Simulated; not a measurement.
# Vibrational spectrum of crystalline SnAs

SnAs in the cubic space group Fm3̄m, with a = 5.812 Å. The plot shows phonons computed with PBE by density-functional perturbation theory on 4 × 4 × 4 wavevectors (a plane-wave cutoff of 1034 eV and 8 × 8 × 8 k-points). The density of states is smoothed a little.

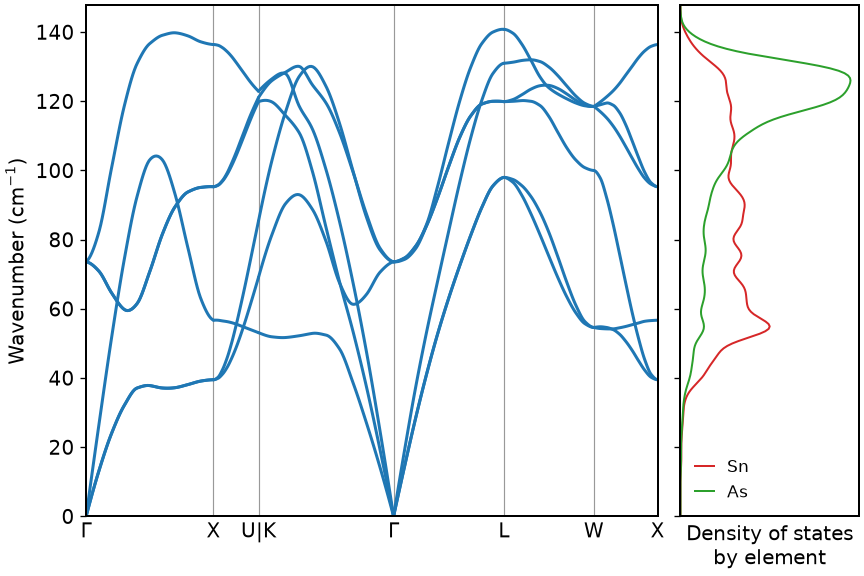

The highest frequency on these lines is 141 cm⁻¹, at L. Half of the modes lie below 102 cm⁻¹, and the density of states is highest near 125 cm⁻¹. With these modes the heat capacity at 300 K is 98 % of the Dulong–Petit value. The zero-point energy comes to 17.9 meV per atom.

| point | frequencies (cm⁻¹) |
| --- | --- |
| Γ | 0.0 (3×), 73.6 (3×) |
| X | 39.5 (2×), 56.7, 95.3 (2×), 136 |
| U, K | 53.1, 69.1, 85.4, 120, 121, 123 |
| L | 98.0 (2×), 120 (2×), 131, 141 |
| W | 54.6 (2×), 100, 118 (3×) |

Measured cost: 2.7 min on 16 threads of Arm Neoverse V2, shared host (DFPT phonons and electron-phonon coupling, PBE, SnAs, 2 atoms, k-mesh 8×8×8, cutoff 1034 eV, q-mesh 4×4×4).
